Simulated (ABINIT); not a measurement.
## AlP (F-43m): ε∞ against volume

The cell of AlP (F-43m) is scaled evenly and the response computed anew at each volume, on one mesh.

Cell: a, b, c = 3.854, 3.854, 3.854 Å (primitive vectors), 2 atoms.

Method: ABINIT 10.8.3, LDA, independent particles, k-mesh 10×10×10, Lorentzian half width 0.04 eV.

Launch of the response step: `optic optic.abi`. The series took 2.8 min in all, its band step included, on 4 threads of Intel(R) Xeon(R) Processor @ 2.70GHz, on a shared host.

| V/V₀ | V (Å³, primitive cell) | ε∞ |
| --- | --- | --- |
| 0.94 | 38.06 | 9.1038 |
| 0.97 | 39.28 | 9.1211 |
| 1.00 | 40.49 | 9.1602 |
| 1.03 | 41.71 | 9.2194 |
| 1.06 | 42.92 | ? |

For small changes the quantity should be close to linear in ln V.

Working, on the rows shown:

| x = ln(V/V₀) | y = ε∞ |
| --- | --- |
| -0.0618754 | 9.1038 |
| -0.0304592 | 9.1211 |
| 0 | 9.1602 |
| 0.0295588 | 9.2194 |

Means: x̄ = -0.015694, ȳ = 9.1511. Σ(x − x̄)(y − ȳ) = 0.005861, Σ(x − x̄)² = 0.004645. Slope = 0.005861 / 0.004645 = 1.262; intercept = ȳ − slope · x̄ = 9.1709. The line misses the rows shown by at most 0.011.

What does the fit predict for the withheld row, and how well does it do?

At x = 0.058269 the line gives y = 9.2445. The run gave 9.3002, so the extrapolation is off by 0.056, 28 % of the range in the table. Beyond its data the fit drifts from the curve.

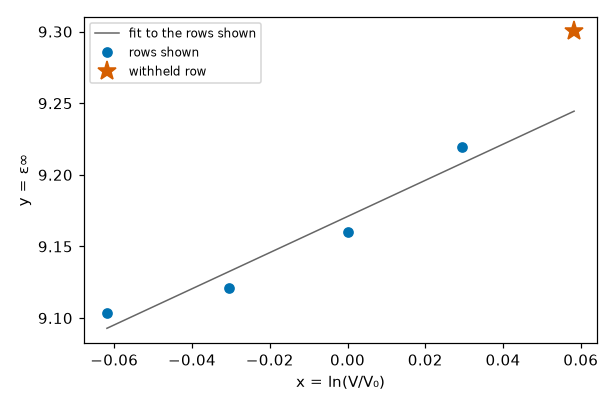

Between the rows on either side of x = 0 the slope is (9.2194 − 9.1211) / (0.029559 − (-0.030459)) = 1.638. So d ln ε∞/d ln V = +0.18 at V₀: ε∞ falls under slight compression. Fixed polarisabilities with Lorentz local fields (Clausius-Mossotti) would give −(ε − 1)(ε + 2)/3ε = -3.31, so the polarisability itself falls as the cell is compressed. The cell comes from an older database entry, whose edges can be off by a per cent or so. Excitons are left out and so are local fields; LDA gaps are as a rule too small. The values come from a sum over the points of one k-mesh and carry its error, which grows as the direct gap shrinks.
